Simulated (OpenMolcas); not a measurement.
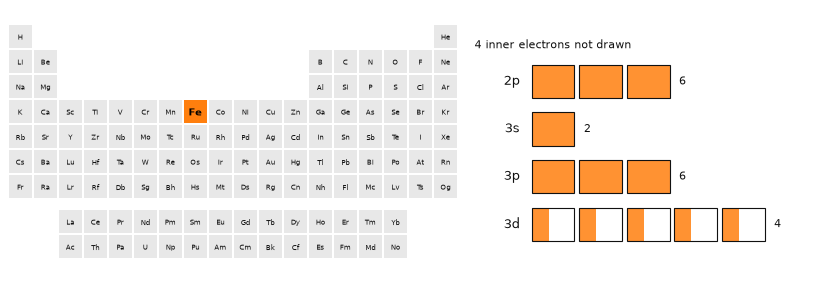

**Figure 1.** Left, the place of iron in the periodic table; right, the outer shells of the leading configuration of the lowest level: a box for each of the 2l + 1 orbitals, shaded by the share of the shell that is filled, with the electron count at the right.

# Run report: Fe⁴⁺, multiconfigurational calculation (part 1 of 2)

System: Fe⁴⁺, among 6 point charges of −2 e at 1.94 Å, octahedron (Oh), whose field is part of the energies.
Method: state-averaged CASSCF, active space 4 electrons in the shell 3d, basis ANO-RCC-VDZP, DKH2 scalar Hamiltonian, spin-orbit coupling by RASSI with atomic mean-field integrals (OpenMolcas).

## Input file
```
&GATEWAY
Coord
1

Fe 0.0 0.0 0.0
Basis=ANO-RCC-VDZP
Group=XYZ
NoMove
AngMom=0.0 0.0 0.0
AMFI
XField
3 Angstrom 0
1.940000 0.000000 0.000000 -2.000000
0.000000 1.940000 0.000000 -2.000000
0.000000 0.000000 1.940000 -2.000000
&SEWARD
&RASSCF
FileOrb=start.orb
Symmetry=1
Spin=5
nActEl=4 0 0
Inactive=3 6
Ras2=5 0
CIRoot=5 5 1
SDav=5
CIMx=300
Iter=120 100
PrWF=0.3
OrbListing=Nothing
MaxOrb=0
>>> COPY $Project.JobIph JOB001
&RASSCF
FileOrb=start.orb
Symmetry=1
Spin=3
nActEl=4 0 0
Inactive=3 6
Ras2=5 0
CIRoot=45 45 1
SDav=45
CIMx=300
Iter=120 100
PrWF=0.3
OrbListing=Nothing
MaxOrb=0
>>> COPY $Project.JobIph JOB002
&RASSCF
FileOrb=start.orb
Symmetry=1
Spin=1
nActEl=4 0 0
Inactive=3 6
Ras2=5 0
CIRoot=50 50 1
SDav=50
CIMx=300
Iter=120 100
PrWF=0.3
OrbListing=Nothing
MaxOrb=0
>>> COPY $Project.JobIph JOB003
&RASSI
NrOfJobIphs=3 5 45 50
1 2 3 4 5
1 2 3 4 5 6 7 8 9 10 11 12 13 14 15 16 17 18 19 20 21 22 23 24 25 26 27
28 29 30 31 32 33 34 35 36 37 38 39 40 41 42 43 44 45
1 2 3 4 5 6 7 8 9 10 11 12 13 14 15 16 17 18 19 20 21 22 23 24 25 26 27
28 29 30 31 32 33 34 35 36 37 38 39 40 41 42 43 44 45 46 47 48 49 50
IphNames
JOB001
JOB002
JOB003
EJob
SpinOrbit
DIPRint=1.0
SOCoupling=1000.0
Subsets=2
Property=9
'ANGMOM' 1 'ANGMOM' 2 'ANGMOM' 3 'MLTPL  1' 1 'MLTPL  1' 2 'MLTPL  1' 3
'AMFI' 1 'AMFI' 2 'AMFI' 3
SOProperty=3
'ANGMOM' 1 'ANGMOM' 2 'ANGMOM' 3
```

The file start.orb holds starting orbitals from an earlier step. A driver script formed the levels outside the program, from RASSI's spin-orbit matrix and the active-space energies, averaged over the components of each term or state.

Hardware: 1 thread of Intel Xeon (Sapphire Rapids), 256 GiB of memory available, shared host.

Launched with:
```bash
OMP_NUM_THREADS=1 MOLCAS_MEM=1689 MOLCAS_PROJECT=a pymolcas a.inp > a.log  # once for each step of the input, in one work folder
```

## Output (extracts)
```
--- SEWARD ---
Basis set label: FE.ANO-RCC...5S4P2D1F.

      Electronic valence basis set:
      ------------------
      Associated Effective Charge  26.000000 au
      Associated Actual Charge     26.000000 au
      Nuclear Model: Point charge

      Shell  nPrim  nBasis  Cartesian Spherical Contaminant
         s      21       5        X
         p      15       4        X
         d      10       2                 X
         f       6       1                 X
                  Relativistic Douglas-Kroll-Hess integrals:
                    - DKH order of Hamiltonian: 2
                    - DKH order of Properties : 0
                  Atomic mean-field integrals
--- RASSCF ---
Wave function specifications:
      -----------------------------

      Number of closed shell electrons          18
      Number of electrons in active shells       4
      Max number of holes in RAS1 space          0
      Max nr of electrons in RAS3 space          0
      Number of inactive orbitals                9
      Number of active orbitals                  5
      Number of secondary orbitals              20
      Spin quantum number                      2.0
      State symmetry                             1
Orbital specifications:
      -----------------------

      Symmetry species                           1   2
                                                ag  au
      Frozen orbitals                            0   0
      Inactive orbitals                          3   6
      Active orbitals                            5   0
      RAS1 orbitals                              0   0
      RAS2 orbitals                              5   0
      RAS3 orbitals                              0   0
      Secondary orbitals                         7  13
      Deleted orbitals                           0   0
      Number of basis functions                 15  19
      Number of CSFs                             5
      Number of root(s) required                 5
      Iter CI   SX   CI       RASSCF       Energy    max ROT     max BLB   max BLB  Level Ln srch  Step   QN
          iter iter root      energy       change     param      element    value   shift minimum  type update
 Nr of preliminary CI iterations:   1
      Total energies have been shifted. Add                -1000.00 au
        1   1    5    0  -280.00824973    0.00E+00  -2.39E-01*   4  10 2 -6.50E-01*  0.00   0.00    SX    NO
        2   1    5    0  -280.57513004   -5.67E-01*  2.43E-02    6  12 2  2.38E-01*  0.13   0.00    SX    NO
        3   1    4    0  -280.59187304   -1.67E-02* -1.91E-02    6  12 2 -2.91E-02*  0.05   0.00    SX    NO
        4   1    4    0  -280.59324134   -1.37E-03*  7.28E-03    5  11 2  1.97E-02*  0.08   0.00    SX    NO
        5   1    4    0  -280.59349067   -2.49E-04* -2.22E-03    6  12 2 -7.74E-03*  0.06   0.70    QN   YES
        6   1    3    0  -280.59354509   -5.44E-05*  1.98E-05    3  12 2  4.74E-05   0.07   1.01    QN   YES
        7   1    2    0  -280.59354510   -3.08E-09  -8.15E-07    4  10 2  3.96E-06   0.07   1.04    QN   YES
      Convergence after  7 iterations
        8   1    2    0  -280.59354510   -1.41E-11  -8.15E-07    6  12 2  2.47E-07   0.07   1.04    QN   YES
      Natural orbitals and occupation numbers for root  1
      sym 1:   1.000000   1.000000   0.000000   1.000000   1.000000
      Natural orbitals and occupation numbers for root  2
      sym 1:   1.000000   0.000000   1.000000   1.000000   1.000000
      Natural orbitals and occupation numbers for root  3
      sym 1:   1.000000   1.000000   1.000000   0.000000   1.000000
::    RASSCF root number  1 Total energy:  -1280.60022846
::    RASSCF root number  2 Total energy:  -1280.60022846
::    RASSCF root number  3 Total energy:  -1280.58908952
::    RASSCF root number  4 Total energy:  -1280.58908952
::    RASSCF root number  5 Total energy:  -1280.58908952
--- RASSCF ---
Wave function specifications:
      -----------------------------

      Number of closed shell electrons          18
      Number of electrons in active shells       4
      Max number of holes in RAS1 space          0
      Max nr of electrons in RAS3 space          0
      Number of inactive orbitals                9
      Number of active orbitals                  5
      Number of secondary orbitals              20
      Spin quantum number                      1.0
      State symmetry                             1
Orbital specifications:
      -----------------------

      Symmetry species                           1   2
                                                ag  au
      Frozen orbitals                            0   0
      Inactive orbitals                          3   6
      Active orbitals                            5   0
      RAS1 orbitals                              0   0
      RAS2 orbitals                              5   0
      RAS3 orbitals                              0   0
      Secondary orbitals                         7  13
      Deleted orbitals                           0   0
      Number of basis functions                 15  19
      Number of CSFs                            45
      Number of root(s) required                45
      Iter CI   SX   CI       RASSCF       Energy    max ROT     max BLB   max BLB  Level Ln srch  Step   QN
          iter iter root      energy       change     param      element    value   shift minimum  type update
 Nr of preliminary CI iterations:   1
      Total energies have been shifted. Add                -1000.00 au
        1   1    3    0  -280.40651010    0.00E+00  -1.45E-02    4  11 1 -1.72E-02*  0.06   0.00    SX    NO
        2   1    4    0  -280.40736743   -8.57E-04* -3.99E-03    5  10 2 -1.37E-02*  0.04   0.00    SX    NO
        3   1    4    0  -280.40745658   -8.91E-05*  1.96E-03    5  10 2  4.54E-03*  0.05   0.00    SX    NO
        4   1    4    0  -280.40747271   -1.61E-05* -8.21E-04    5  10 2 -2.10E-03*  0.05   0.00    SX    NO
        5   1    4    0  -280.40747568   -2.97E-06* -2.49E-04    5  10 2  8.92E-04*  0.05   0.70    QN   YES
        6   1    2    0  -280.40747637   -6.83E-07*  6.09E-07    4  11 1 -9.16E-07   0.05   1.00    QN   YES
        7   1    2    0  -280.40747637   -2.27E-12   2.72E-08    5   7 2  1.13E-07   0.05   2.50    QN   YES
      Convergence after  7 iterations
        8   1    2    0  -280.40747637    1.36E-12   2.72E-08    6   9 2  6.86E-09   0.05   2.50    QN   YES
      Natural orbitals and occupation numbers for root  1
      sym 1:   1.499383   0.342216   0.994459   0.168727   0.995215
      Natural orbitals and occupation numbers for root  2
      sym 1:   1.509976   0.200255   0.302066   0.984647   1.003057
      Natural orbitals and occupation numbers for root  3
      sym 1:   1.509558   0.198058   1.003739   0.304695   0.983950
::    RASSCF root number  1 Total energy:  -1280.48199301
::    RASSCF root number  2 Total energy:  -1280.48199301
::    RASSCF root number  3 Total energy:  -1280.48199301
::    RASSCF root number  4 Total energy:  -1280.47703645
::    RASSCF root number  5 Total energy:  -1280.47703645
::    RASSCF root number  6 Total energy:  -1280.47120403
::    RASSCF root number  7 Total energy:  -1280.47120403
::    RASSCF root number  8 Total energy:  -1280.47120403
::    RASSCF root number  9 Total energy:  -1280.47043453
::    RASSCF root number 10 Total energy:  -1280.47043453
::    RASSCF root number 11 Total energy:  -1280.47043453
::    RASSCF root number 12 Total energy:  -1280.45983756
::    RASSCF root number 13 Total energy:  -1280.45983756
::    RASSCF root number 14 Total energy:  -1280.45983756
::    RASSCF root number 15 Total energy:  -1280.45902338
::    RASSCF root number 16 Total energy:  -1280.45389059
::    RASSCF root number 17 Total energy:  -1280.45389059
::    RASSCF root number 18 Total energy:  -1280.45389059
::    RASSCF root number 19 Total energy:  -1280.44763005
::    RASSCF root number 20 Total energy:  -1280.44412258
::    RASSCF root number 21 Total energy:  -1280.44412258
::    RASSCF root number 22 Total energy:  -1280.44412258
::    RASSCF root number 23 Total energy:  -1280.44147386
::    RASSCF root number 24 Total energy:  -1280.44147386
::    RASSCF root number 25 Total energy:  -1280.44118853
::    RASSCF root number 26 Total energy:  -1280.44118853
::    RASSCF root number 27 Total energy:  -1280.44118853
::    RASSCF root number 28 Total energy:  -1280.43255196
::    RASSCF root number 29 Total energy:  -1280.43255196
::    RASSCF root number 30 Total energy:  -1280.43255196
--- RASSCF ---
Wave function specifications:
      -----------------------------

      Number of closed shell electrons          18
      Number of electrons in active shells       4
      Max number of holes in RAS1 space          0
      Max nr of electrons in RAS3 space          0
      Number of inactive orbitals                9
      Number of active orbitals                  5
      Number of secondary orbitals              20
      Spin quantum number                      0.0
      State symmetry                             1
Orbital specifications:
      -----------------------

      Symmetry species                           1   2
                                                ag  au
      Frozen orbitals                            0   0
      Inactive orbitals                          3   6
      Active orbitals                            5   0
      RAS1 orbitals                              0   0
      RAS2 orbitals                              5   0
      RAS3 orbitals                              0   0
      Secondary orbitals                         7  13
      Deleted orbitals                           0   0
      Number of basis functions                 15  19
      Number of CSFs                            50
      Number of root(s) required                50
      Iter CI   SX   CI       RASSCF       Energy    max ROT     max BLB   max BLB  Level Ln srch  Step   QN
          iter iter root      energy       change     param      element    value   shift minimum  type update
 Nr of preliminary CI iterations:   1
      Total energies have been shifted. Add                -1000.00 au
        1   1    3    0  -280.31493266    0.00E+00  -6.50E-03    4  11 1 -7.70E-03*  0.05   0.00    SX    NO
        2   1    4    0  -280.31515477   -2.22E-04*  1.80E-03    6  10 2 -7.08E-03*  0.04   0.00    SX    NO
        3   1    4    0  -280.31517828   -2.35E-05* -8.86E-04    6  10 2  2.34E-03*  0.04   0.00    SX    NO
        4   1    4    0  -280.31518252   -4.24E-06* -3.71E-04    6  10 2 -1.09E-03*  0.04   0.00    SX    NO
        5   1    4    0  -280.31518330   -7.88E-07*  1.13E-04    6  10 2  4.63E-04*  0.04   0.70    QN   YES
        6   1    2    0  -280.31518349   -1.82E-07* -1.98E-07    6   7 2  3.74E-07   0.04   1.00    QN   YES
        7   1    2    0  -280.31518349   -4.55E-13  -1.45E-08    6  10 2 -5.89E-08   0.04   1.13    QN   YES
      Convergence after  7 iterations
        8   1    2    0  -280.31518349   -2.27E-13  -1.45E-08    4  16 2 -1.32E-09   0.04   1.13    QN   YES
      Natural orbitals and occupation numbers for root  1
      sym 1:   1.095944   0.350013   1.375359   0.909321   0.269363
      Natural orbitals and occupation numbers for root  2
      sym 1:   1.157805   0.269363   0.878391   1.344429   0.350013
      Natural orbitals and occupation numbers for root  3
      sym 1:   1.108504   0.125213   1.577307   0.872970   0.316006
::    RASSCF root number  1 Total energy:  -1280.42182182
::    RASSCF root number  2 Total energy:  -1280.42182182
::    RASSCF root number  3 Total energy:  -1280.42153964
::    RASSCF root number  4 Total energy:  -1280.42153964
::    RASSCF root number  5 Total energy:  -1280.42153964
::    RASSCF root number  6 Total energy:  -1280.41641419
::    RASSCF root number  7 Total energy:  -1280.41235496
::    RASSCF root number  8 Total energy:  -1280.41235496
::    RASSCF root number  9 Total energy:  -1280.41235496
::    RASSCF root number 10 Total energy:  -1280.41175353
::    RASSCF root number 11 Total energy:  -1280.41077160
::    RASSCF root number 12 Total energy:  -1280.41077160
::    RASSCF root number 13 Total energy:  -1280.41077160
::    RASSCF root number 14 Total energy:  -1280.40451788
::    RASSCF root number 15 Total energy:  -1280.40451788
::    RASSCF root number 16 Total energy:  -1280.40451788
::    RASSCF root number 17 Total energy:  -1280.39857245
::    RASSCF root number 18 Total energy:  -1280.39857245
::    RASSCF root number 19 Total energy:  -1280.39039206
::    RASSCF root number 20 Total energy:  -1280.39039206
::    RASSCF root number 21 Total energy:  -1280.39039206
::    RASSCF root number 22 Total energy:  -1280.38760236
::    RASSCF root number 23 Total energy:  -1280.36433313
::    RASSCF root number 24 Total energy:  -1280.36233852
::    RASSCF root number 25 Total energy:  -1280.36233852
::    RASSCF root number 26 Total energy:  -1280.34886734
::    RASSCF root number 27 Total energy:  -1280.34886734
::    RASSCF root number 28 Total energy:  -1280.34886734
::    RASSCF root number 29 Total energy:  -1280.31777377
::    RASSCF root number 30 Total energy:  -1280.31777377
```

(Continued in part 2.) Outcome of the run: converged.

Run time: the OpenMolcas run behind this took 36 s on one thread of Intel Xeon Platinum 8488C (Sapphire Rapids). The machine was shared with other jobs.
